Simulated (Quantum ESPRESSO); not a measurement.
# BeTe: electron bands

BeTe in the cubic space group F4̄3m; a = 5.540 Å. The plot shows bands computed with PBE and spin–orbit coupling in Quantum ESPRESSO (a plane-wave cutoff of 1197 eV). Dots are the computed points. Zero is the top of the valence band.

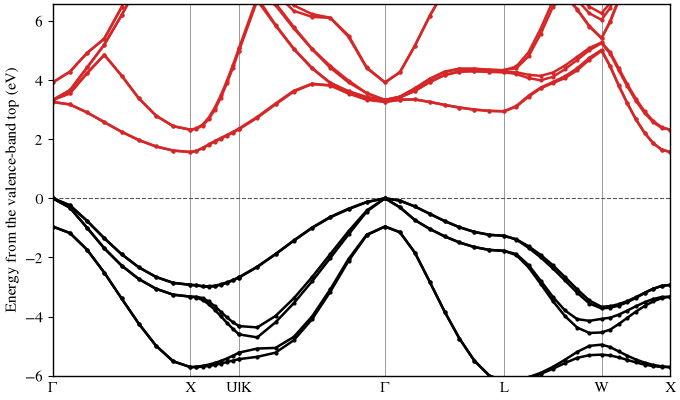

Along this path the valence-band top lies at Γ and the conduction-band bottom at X. The gap between them is 1.57 eV and indirect; the smallest vertical gap is 3.26 eV, at Γ. Gaps from PBE tend to fall short of measured ones, often by a third or more.

Wall times in the study that this comes from, which may hold more runs than are used here (Quantum ESPRESSO's pw.x, PBE, spin-orbit, BeTe, 2 atoms, cutoff 88 Ry), all on 4 MPI ranks of Arm Neoverse V1, shared host:

| run | k-mesh | wall time |
| --- | --- | --- |
| SCF | 6×6×6 | 24 s |
| bands at fixed density | – | 19 s |

Each time is that of one step. Some steps read the files of earlier runs, which need not all be listed here.

[This study's Quantum ESPRESSO runs used version 7.5.]
